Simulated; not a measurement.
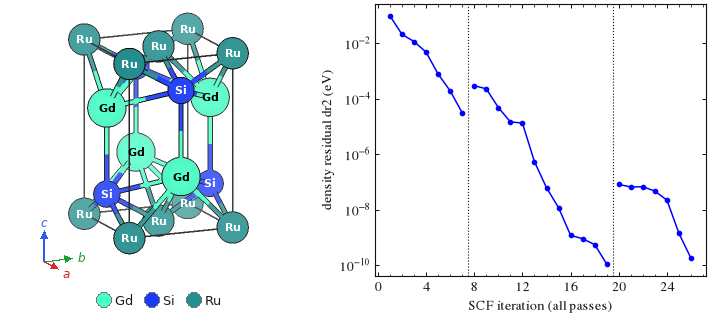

Beside the plot: the structure in its conventional cell.

The plot shows the SCF iterations of a calculation: density residual dr2. Each stretch between dotted lines is one SCF of the hybrid functional between two exact rebuilds of the exchange operator by the outer loop. The run starts from the density of an earlier run. The program stopped pass 1 early, since the exchange operator was about to change. dr2 is the charge part; the magnetisation has a residual of its own.

Program: an electronic-structure code.

```
crystal:
  lattice:
    - [4.1793995268, 0.0, 0.0]
    - [0.0, 4.1793995268, 0.0]
    - [0.0, 0.0, 6.6517991423]
  atoms:
    - { symbol: Gd, position: [0.5, 0.0, 0.6768244991], spin: 7.95 }
    - { symbol: Gd, position: [0.0, 0.5, 0.3231755009], spin: 7.95 }
    - { symbol: Si, position: [0.5, 0.0, 0.1830238528] }
    - { symbol: Si, position: [0.0, 0.5, 0.8169761472] }
    - { symbol: Ru, position: [0.0, 0.0, 0.0] }
    - { symbol: Ru, position: [0.5, 0.5, 0.0] }
basis:
  ecutwfc: 420
  ecutrho_ratio: 4
kpoints:
  mp_grid: { grid: [6, 6, 4] }
  band_path:
    path:
      - [[0.0, 0.0, 0.0], [0.0, 0.5, 0.0], [0.5, 0.5, 0.0], [0.0, 0.0, 0.0], [0.0, 0.0, 0.5], [0.0, 0.5, 0.5], [0.5, 0.5, 0.5], [0.0, 0.0, 0.5]]
      - [[0.0, 0.5, 0.0], [0.0, 0.5, 0.5]]
      - [[0.5, 0.5, 0.0], [0.5, 0.5, 0.5]]
    npoints: 4
hamiltonian:
  xc: hse06
scf:
  occupations: { method: gaussian, width: 0.05 }
  n_extra_bands: 26
output:
  forces: true
  stress: true
  eigenvalues: true
  populations: true
  hubbard: { sites: [{ species: Gd, l: f }] }
  dos: { projected: true, de: 0.02 }
  bader: false
  write_density: true
  write_potential: true
  elf: true
  volumetric_format: npy
magnetization:
  spin_polarized: true
checkpoint:
  read: start.run
  write: ck
  compress: false
  write_wavefunctions: false
  write_every: 100000
```

Launched with:
```bash
dft run input.yaml --threads 4 --pin off --max-ram 8192MiB --backend cpu --events-out ev --progress --plain --runs-dir out
```

Did the calculation converge?

It did not finish: the time limit cut it off after 26 iterations in all. There are 3 passes, of 7, 12 and 7 iterations. In pass 3, the residual is still falling at the last step (down to 1.8 × 10⁻¹⁰).

What is the residual at the start and at the end?

It starts near 0.1 and ends near 2 × 10⁻¹⁰ eV.

The HSE06 single point behind this (6 atoms in its input) was stopped at its time limit after 15 min of wall time on 4 threads of Intel Xeon Platinum 8488C (Sapphire Rapids), with a peak memory of 5.1 GiB. The host was shared, and the program was a development build.
